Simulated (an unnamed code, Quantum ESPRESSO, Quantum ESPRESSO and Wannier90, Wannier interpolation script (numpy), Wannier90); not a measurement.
**CoH: anomalous Hall and Nernst conductivities from Wannier functions**

Wanted: a Wannier model of CoH with spin–orbit coupling, checked against the run, and its Hall response.

Main program and level: Quantum ESPRESSO and Wannier90; PBEsol, plane waves, spinors with spin–orbit coupling; Wannier interpolation.

### Step 1. The starting structure

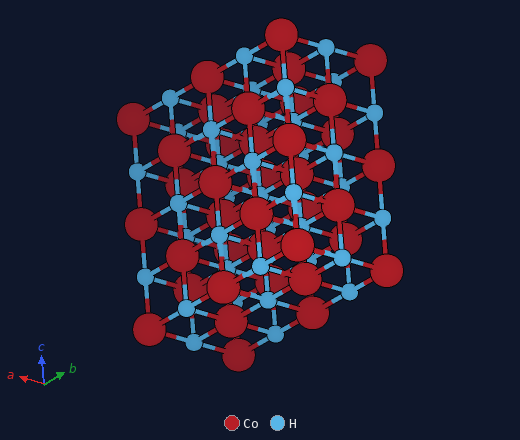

The starting structure, seen from a free direction (cobalt red, hydrogen blue). 1×2×2 cells are drawn. This picture shows the conventional cell, with its axes. Some periodic images of atoms are drawn too.

The cell is taken from the Materials Project. The cell comes from a database of computed structures and need not be a phase that has been made.

### Step 2. The state with spin–orbit coupling

Anomalous and spin Hall currents need spin–orbit coupling here, so the states are spinors from the start. The run fixes the density and the energy scale for the windows of the Wannier step. With the coupling on, the direction of the moments lowers the symmetry and decides which components may be finite.

Starting order: parallel moments, majority spin along (0.00, 0.00, 1.00).

scf.in reads:

```
&control
  calculation = 'scf', prefix = 'w', outdir = './tmp', pseudo_dir = './pseudo'
/
&system
  ibrav = 0, nat = 2, ntyp = 2
  ecutwfc = 82
  occupations = 'smearing', smearing = 'fd', degauss = 0.003675
  nbnd = 31
  noncolin = .true., lspinorb = .true.
  starting_magnetization(1) = 0.176, angle1(1) = 0.0000, angle2(1) = 0.0000
/
&electrons
  conv_thr = 1e-09, mixing_beta = 0.4, mixing_mode = 'plain', electron_maxstep = 100
/
CELL_PARAMETERS angstrom
 0.00000000 1.84296171 1.84296171
 1.84296171 0.00000000 1.84296171
 1.84296171 1.84296171 0.00000000
ATOMIC_SPECIES
 Co 1.0 Co.upf
 H 1.0 H.upf
ATOMIC_POSITIONS crystal
 Co 0.00000000 0.00000000 0.00000000
 H 0.50000000 0.50000000 0.50000000
K_POINTS automatic
 10 10 10 0 0 0
```

The run is started by

```sh
$ OMP_NUM_THREADS=1 mpirun -n 2 pw.x -nk 2 -in scf.in > scf.out
```

What it wrote:

```text
[excerpt: banner, timings and solver notes left out]
Program PWSCF v.7.5 starts
     bravais-lattice index     =            0
     lattice parameter (alat)  =       4.9253  a.u.
     unit-cell volume          =      84.4842 (a.u.)^3
     number of atoms/cell      =            2
     number of atomic types    =            2
     number of electrons       =        18.00
     number of Kohn-Sham states=           31
     kinetic-energy cutoff     =      82.0000  Ry
     charge density cutoff     =     328.0000  Ry
     scf convergence threshold =      1.0E-09
     mixing beta               =       0.4000
     number of iterations used =            8  plain     mixing
     Exchange-correlation= PBESOL
                           (   1   4  10   8   0   0   0)
     Noncollinear calculation with spin-orbit
     celldm(1)=   4.925272  celldm(2)=   0.000000  celldm(3)=   0.000000
     celldm(4)=   0.000000  celldm(5)=   0.000000  celldm(6)=   0.000000
     crystal axes: (cart. coord. in units of alat)
               a(1) = (   0.000000   0.707107   0.707107 )
               a(2) = (   0.707107   0.000000   0.707107 )
               a(3) = (   0.707107   0.707107   0.000000 )
     reciprocal axes: (cart. coord. in units 2 pi/alat)
               b(1) = ( -0.707107  0.707107  0.707107 )
               b(2) = (  0.707107 -0.707107  0.707107 )
               b(3) = (  0.707107  0.707107 -0.707107 )
     PseudoPot. # 1 for Co read from file:
     ./pseudo/Co.upf
     Pseudo is Norm-conserving + core correction, Zval = 17.0
     Generated using ONCVPSP code by D. R. Hamann
     PseudoPot. # 2 for H  read from file:
     ./pseudo/H.upf
     Pseudo is Norm-conserving, Zval =  1.0
     Generated using ONCVPSP code by D. R. Hamann
     atomic species   valence    mass     pseudopotential
     Co               17.00     1.00000     Co( 1.00)
     H                 1.00     1.00000     H ( 1.00)
     16 Sym. Ops., with inversion, found
   Cartesian axes
     site n.     atom                  positions (alat units)
         1        Co     tau(   1) = (   0.0000000   0.0000000   0.0000000  )
         2        H      tau(   2) = (   0.7071068   0.7071068   0.7071068  )
     number of k points=   102  Fermi-Dirac smearing, width (Ry)=  0.0037
     Number of k-points >= 100: set verbosity='high' to print them.
     Dense  grid:     8441 G-vectors     FFT dimensions: (  30,  30,  30)
     Estimated max dynamical RAM per process >      81.05 MB
[... cut ...]
     estimated scf accuracy    <          2.4E-09 Ry
     total magnetization       =     0.00     0.00     1.21 Bohr mag/cell
     absolute magnetization    =     1.33 Bohr mag/cell
     iteration # 11     ecut=    82.00 Ry     beta= 0.40
 ==============================================================================
     atom number    1 relative position :    0.0000   0.0000   0.0000
     charge :    13.994262  (integrated on a sphere of radius 0.292)
     magnetization :          0.000000    0.000000    1.197439
     magnetization/charge:    0.000000    0.000000    0.085566
     polar coord.: r, theta, phi [deg] :     1.197439    0.000000  360.000000
 ==============================================================================
 ==============================================================================
     atom number    2 relative position :    0.7071   0.7071   0.7071
     charge :     1.160734  (integrated on a sphere of radius 0.292)
     magnetization :          0.000000    0.000000   -0.019589
     magnetization/charge:    0.000000    0.000000   -0.016877
     polar coord.: r, theta, phi [deg] :     0.019589  180.000000  360.000000
 ==============================================================================
     End of self-consistent calculation
     Number of k-points >= 100: set verbosity='high' to print the bands.
     the Fermi energy is    18.0591 ev
!    total energy              =    -306.77037735 Ry
     estimated scf accuracy    <          1.6E-10 Ry
     smearing contrib. (-TS)   =      -0.00068681 Ry
     internal energy E=F+TS    =    -306.76969054 Ry
     The total energy is F=E-TS. E is the sum of the following terms:
     one-electron contribution =    -133.07982280 Ry
     hartree contribution      =      78.92927002 Ry
     xc contribution           =     -56.41163932 Ry
     ewald contribution        =    -196.20749844 Ry
     total magnetization       =     0.00     0.00     1.21 Bohr mag/cell
     absolute magnetization    =     1.33 Bohr mag/cell
     convergence has been achieved in  11 iterations
     XML data file, charge density, pseudopotentials, collected wavefunctions
     Called by init_run:
     Called by electrons:
     Called by c_bands:
     Called by *egterg:
     Called by h_psi:
                                        0.00s GPU  (    2109 calls)
     General routines
     Parallel routines
=------------------------------------------------------------------------------=
   JOB DONE.
=------------------------------------------------------------------------------=
=------------------------------------------------------------------------------=
   JOB DONE.
=------------------------------------------------------------------------------=
```

Run time: 34 s. Hardware: 2 MPI ranks of Intel Xeon 6975P-C (Granite Rapids), shared host; 67 s of CPU time.

This step gave:

* Fermi energy: 18.06 eV
* magnetization: 0, 0, 1.21 μB
* absolute magnetization: 1.33 μB

Spin moment in the sphere by atom:

| atom | x (μB) | y (μB) | z (μB) | size |
| --- | --- | --- | --- | --- |
| Co1 | 0.00 | 0.00 | 1.20 | 1.20 |
| H2 | 0.00 | 0.00 | -0.02 | 0.02 |

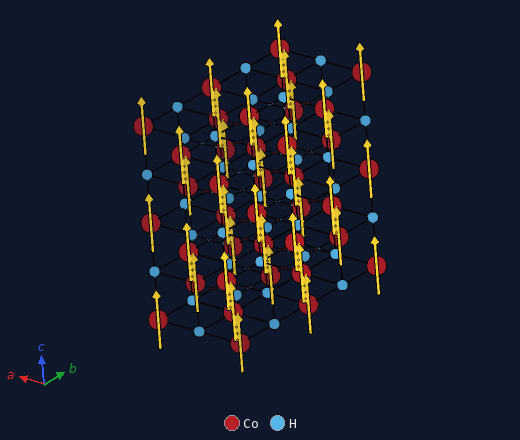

Spin moment in the sphere as arrows, the longest 1.20 μB. 1×2×2 conventional cells are drawn. Some periodic images of atoms are drawn too.

The run ends ferromagnetic, in the typed pattern.

### Step 3. Reference path

A path that lies mostly off the mesh serves as the test of the interpolation.

bands.in reads:

```
&control
  calculation = 'bands', prefix = 'w', outdir = './tmp', pseudo_dir = './pseudo', verbosity = 'low'
/
&system
  ibrav = 0, nat = 2, ntyp = 2
  ecutwfc = 82
  occupations = 'smearing', smearing = 'fd', degauss = 0.003675
  nbnd = 31
  noncolin = .true., lspinorb = .true.
  starting_magnetization(1) = 0.176, angle1(1) = 0.0000, angle2(1) = 0.0000
/
&electrons
  conv_thr = 1e-09, mixing_beta = 0.4, mixing_mode = 'plain', electron_maxstep = 100, diago_full_acc = .true.
/
CELL_PARAMETERS angstrom
 0.00000000 1.84296171 1.84296171
 1.84296171 0.00000000 1.84296171
 1.84296171 1.84296171 0.00000000
ATOMIC_SPECIES
 Co 1.0 Co.upf
 H 1.0 H.upf
ATOMIC_POSITIONS crystal
 Co 0.00000000 0.00000000 0.00000000
 H 0.50000000 0.50000000 0.50000000
K_POINTS crystal_b
6
 0.00000000 0.00000000 0.00000000 10
 0.50000000 0.00000000 0.50000000 10
 0.62500000 0.25000000 0.62500000 10
 0.37500000 0.37500000 0.75000000 10
 0.00000000 0.00000000 0.00000000 10
 0.50000000 0.50000000 0.50000000 10
```

The run is started by

```sh
$ OMP_NUM_THREADS=1 mpirun -n 2 pw.x -nk 2 -in bands.in > bands.out
```

What it wrote:

```text
[excerpt: banner, timings and solver notes left out]
[banner, memory and clock lines left out]
     bravais-lattice index     =            0
     lattice parameter (alat)  =       4.9253  a.u.
     unit-cell volume          =      84.4842 (a.u.)^3
     number of atoms/cell      =            2
     number of atomic types    =            2
     number of electrons       =        18.00
     number of Kohn-Sham states=           31
     kinetic-energy cutoff     =      82.0000  Ry
     charge density cutoff     =     328.0000  Ry
     Exchange-correlation= PBESOL
[...]
The potential is recalculated from file :
     ./tmp/w.save/charge-density
     Starting wfcs are   22 randomized atomic wfcs +    9 random wfcs
     Band Structure Calculation
MPI_ABORT was invoked on rank 1 in communicator MPI_COMM_WORLD
  Errorcode: 120
NOTE: invoking MPI_ABORT causes Open MPI to kill all MPI processes.
You may or may not see output from other processes, depending on
exactly when Open MPI kills them.
"abort". This may have caused other processes in the application to be
terminated by signals sent by prterun (as reported here).
"abort". This may have caused other processes in the application to be
terminated by signals sent by prterun (as reported here).
```

The job ended after 10 s (2 MPI ranks).

The run ended with an error.

### Step 4. States on the Wannier mesh

This interface needs every point of a uniform mesh, without symmetry, and many empty states for the outer window.

nscf.in reads:

```
&control
  calculation = 'nscf', prefix = 'w', outdir = './tmp', pseudo_dir = './pseudo', verbosity = 'low'
/
&system
  ibrav = 0, nat = 2, ntyp = 2
  ecutwfc = 82
  occupations = 'smearing', smearing = 'fd', degauss = 0.003675
  nbnd = 50
  noncolin = .true., lspinorb = .true.
  starting_magnetization(1) = 0.176, angle1(1) = 0.0000, angle2(1) = 0.0000
  nosym = .true., noinv = .true.
/
&electrons
  conv_thr = 1e-09, mixing_beta = 0.4, mixing_mode = 'plain', electron_maxstep = 100, diago_full_acc = .true.
/
CELL_PARAMETERS angstrom
 0.00000000 1.84296171 1.84296171
 1.84296171 0.00000000 1.84296171
 1.84296171 1.84296171 0.00000000
ATOMIC_SPECIES
 Co 1.0 Co.upf
 H 1.0 H.upf
ATOMIC_POSITIONS crystal
 Co 0.00000000 0.00000000 0.00000000
 H 0.50000000 0.50000000 0.50000000
K_POINTS crystal
216
 0.0000000000 0.0000000000 0.0000000000 0.00462963
 0.0000000000 0.0000000000 0.1666666667 0.00462963
 0.0000000000 0.0000000000 0.3333333333 0.00462963
 ... (the rest of the uniform mesh)
```

The run is started by

```sh
$ OMP_NUM_THREADS=1 mpirun -n 2 pw.x -nk 2 -in nscf.in > nscf.out
```

What it wrote:

```text
[excerpt: banner, timings and solver notes left out]
[banner, memory and clock lines left out]
     bravais-lattice index     =            0
     lattice parameter (alat)  =       4.9253  a.u.
     unit-cell volume          =      84.4842 (a.u.)^3
     number of atoms/cell      =            2
     number of atomic types    =            2
     number of electrons       =        18.00
     number of Kohn-Sham states=           50
     kinetic-energy cutoff     =      82.0000  Ry
     charge density cutoff     =     328.0000  Ry
[...]
new r_m :   0.2917 (alat units)  1.4366 (a.u.) for type    2
     The potential is recalculated from file :
     ./tmp/w.save/charge-density
     Starting wfcs are   22 randomized atomic wfcs +   28 random wfcs
     Band Structure Calculation
     End of band structure calculation
     Number of k-points >= 100: set verbosity='high' to print the bands.
     the Fermi energy is    18.0508 ev
     (compare with:    18.0591 eV, computed in scf)
     XML data file, pseudopotentials, collected wavefunctions
                                        0.00s GPU  (    2989 calls)
                                        0.00s GPU  (    2989 calls)
```

Wall time 65 s (2 MPI ranks); 2.2 min of CPU time.

### Step 5. Overlaps, projections and spin matrices

Overlaps between neighbouring points give spreads and the position operator; the spin matrices serve the spin current.

pw2wan.in reads:

```
&inputpp
  outdir = './tmp', prefix = 'w', seedname = 'w'
  write_mmn = .true., write_amn = .true., write_spn = .true., spn_formatted = .true.
/
```

The run is started by

```sh
$ OMP_NUM_THREADS=1 mpirun -n 2 pw2wannier90.x -in pw2wan.in > pw2wannier90.out
```

What it wrote:

```text
[excerpt: banner, timings and solver notes left out]
[banner, memory and clock lines left out]
     Reading nscf_save data
     ./tmp/w.save/
     IMPORTANT: XC functional enforced from input :
     Exchange-correlation= PBESOL
                           (   1   4  10   8   0   0   0)
     Any further DFT definition will be discarded
     Please, verify this is what you really want
     Reading collected, re-writing distributed wavefunctions
      Spin CASE ( non-collinear )
  Wannier mode is: standalone
  -----------------
  *** Reading nnkp
  -----------------
[...]
0.000000    0.000000    0.000000  1  1  1    1.000000
[... cut ...]
  *** Compute  A projections
  Number of local k points =      216
  AMN calculated
  ---------------
  *** Compute  M
  ---------------
  Number of local k points =      216
  MMN calculated
  ------------------
  *** Compute  Spin
  ------------------
  Number of local k points =      216
  SPIN calculated
  *** Orbital terms are not computed
  *** SHC terms are not computed
  ----------------
  *** Write bands
  ----------------
  *** Plot info is not printed
  *** Parity info is not printed
  ------------
  *** Stop pp
  ------------
     Internal routines:
     Internal routines:
```

Run time: 22 s. Hardware: 2 MPI ranks.

### Step 6. Wannier90

Wannier90 first disentangles the subspace, then fixes the gauge.

w.win reads:

```
num_wann = 20
num_bands = 42
exclude_bands = 1-8
dis_win_max = 69.03
dis_froz_max = 21.06
dis_num_iter = 200
dis_conv_tol = 1e-7
dis_mix_ratio = 0.8
num_iter = 200
conv_tol = 1e-6
conv_window = 4
num_print_cycles = 50
guiding_centres = true
spinors = true
spn_formatted = true
write_u_matrices = true
begin projections
f=0.000000,0.000000,0.000000:s;p;d
f=0.500000,0.500000,0.500000:s
end projections
begin unit_cell_cart
ang
 0.00000000 1.84296171 1.84296171
 1.84296171 0.00000000 1.84296171
 1.84296171 1.84296171 0.00000000
end unit_cell_cart
begin atoms_frac
Co 0.00000000 0.00000000 0.00000000
H 0.50000000 0.50000000 0.50000000
end atoms_frac
mp_grid = 6 6 6
begin kpoints
 0.0000000000 0.0000000000 0.0000000000
 0.0000000000 0.0000000000 0.1666666667
 0.0000000000 0.0000000000 0.3333333333
 ... (the rest of the uniform mesh)
end kpoints
```

The run is started by

```sh
$ OMP_NUM_THREADS=1 mpirun -n 2 wannier90.x w > wannier90.out
```

What it wrote:

```text
[excerpt: banners, tables of k-points and intermediate centres left out]
                                    SYSTEM
                                    ------
                              Lattice Vectors (Ang)
                    a_1     0.000000   1.842962   1.842962
                    a_2     1.842962   0.000000   1.842962
                    a_3     1.842962   1.842962   0.000000
                   Unit Cell Volume:      12.51927  (Ang^3)
                        Reciprocal-Space Vectors (Ang^-1)
                    b_1    -1.704643   1.704643   1.704643
                    b_2     1.704643  -1.704643   1.704643
                    b_3     1.704643   1.704643  -1.704643
 *----------------------------------------------------------------------------*
 |   Site       Fractional Coordinate          Cartesian Coordinate (Ang)     |
 +----------------------------------------------------------------------------+
 | co   1   0.00000   0.00000   0.00000   |    0.00000   0.00000   0.00000    |
 | h    1   0.50000   0.50000   0.50000   |    1.84296   1.84296   1.84296    |
 *----------------------------------------------------------------------------*
                                ------------
                                K-POINT GRID
                                ------------
             Grid size =  6 x  6 x  6      Total points =  216
 *---------------------------------- MAIN ------------------------------------*
 |  Number of Wannier Functions               :                20             |
 |  Number of Objective Wannier Functions     :                20             |
 |  Number of input Bloch states              :                42             |
[... cut ...]
             <<< Disentanglement convergence criteria satisfied >>>
        Final Omega_I    10.00438615 (Ang^2)
 +----------------------------------------------------------------------------+
 Writing checkpoint file w.chk... done
 *------------------------------- WANNIERISE ---------------------------------*
[... further iterations ...]
 +--------------------------------------------------------------------+<-- CONV
 Initial State
      0     0.180E+02     0.0000000000       17.9515932936       3.11  <-- CONV
      1    -0.177E+01     0.3697150029       16.1840333602       3.16  <-- CONV
             <<<     Delta < 1.000E-06  over  4 iterations     >>>
             <<< Wannierisation convergence criteria satisfied >>>
 Final State
  WF centre and spread    1  ( -0.000000, -0.000000,  0.000000 )     1.20058097
  WF centre and spread    2  ( -0.000000,  0.000000, -0.000000 )     1.22190301
  WF centre and spread    3  ( -0.000000,  0.000000, -0.000000 )     1.34356553
  WF centre and spread    4  ( -0.000000, -0.000000,  0.000000 )     1.36654657
  WF centre and spread    5  (  0.000000, -0.000000,  0.000000 )     1.34356025
  WF centre and spread    6  (  0.000000,  0.000000,  0.000000 )     1.36655520
  WF centre and spread    7  (  0.000000,  0.000000, -0.000000 )     1.34356025
  WF centre and spread    8  ( -0.000000, -0.000000, -0.000000 )     1.36655520
  WF centre and spread    9  ( -0.000000, -0.000000,  0.000000 )     0.44566076
  WF centre and spread   10  ( -0.000000,  0.000000, -0.000000 )     0.46514421
  WF centre and spread   11  (  0.000000,  0.000000, -0.000000 )     0.45974609
  WF centre and spread   12  (  0.000000, -0.000000,  0.000000 )     0.48478834
  WF centre and spread   13  (  0.000000, -0.000000,  0.000000 )     0.45974609
  WF centre and spread   14  ( -0.000000, -0.000000,  0.000000 )     0.48478834
  WF centre and spread   15  ( -0.000000, -0.000000,  0.000000 )     0.44565782
  WF centre and spread   16  ( -0.000000,  0.000000,  0.000000 )     0.46514224
  WF centre and spread   17  ( -0.000000,  0.000000, -0.000000 )     0.45973967
  WF centre and spread   18  (  0.000000, -0.000000,  0.000000 )     0.48479049
  WF centre and spread   19  (  1.842962,  1.842962,  1.842962 )     0.41522671
  WF centre and spread   20  (  1.842962,  1.842962,  1.842962 )     0.41683224
  Sum of centres and spreads (  3.685923,  3.685923,  3.685923 )    16.04008995
         Spreads (Ang^2)       Omega I      =    10.004386145
        ================       Omega D      =     0.000002278
                               Omega OD     =     6.035701520
    Final Spread (Ang^2)       Omega Total  =    16.040089943
 Writing checkpoint file w.chk... done
 *---------------------------------------------------------------------------*
 |                               PLOTTING                                    |
 *---------------------------------------------------------------------------*
 *===========================================================================*
 *===========================================================================*
 All done: wannier90 exiting
```

Numbers from this step:

- gauge-invariant spread: 10.00 Å²
- diagonal spread: 2.28e-6 Å²
- off-diagonal spread: 6.036 Å²
- total spread: 16.04 Å²

[end of part 1 of 2]

[Logs and program files are shortened in this print: banners, set-up blocks, solver, clock and traceback lines can be left out without a mark of their own.]

[Logs are printed without paths, hosts, clocks, repeated set-up lines and the standing remarks that a program may print on its own settings, such as how far it seeks lower states.]

[Hosts, paths, dates, database ids (printed as entryN), source tags and the programs' standing remarks are cut or masked in the printed files.]

[Where a cell is said to come from a database of computed structures, the database is the Materials Project.]

[Lattice constants of own cells that a recipe calls measured were typed without a cited source.]
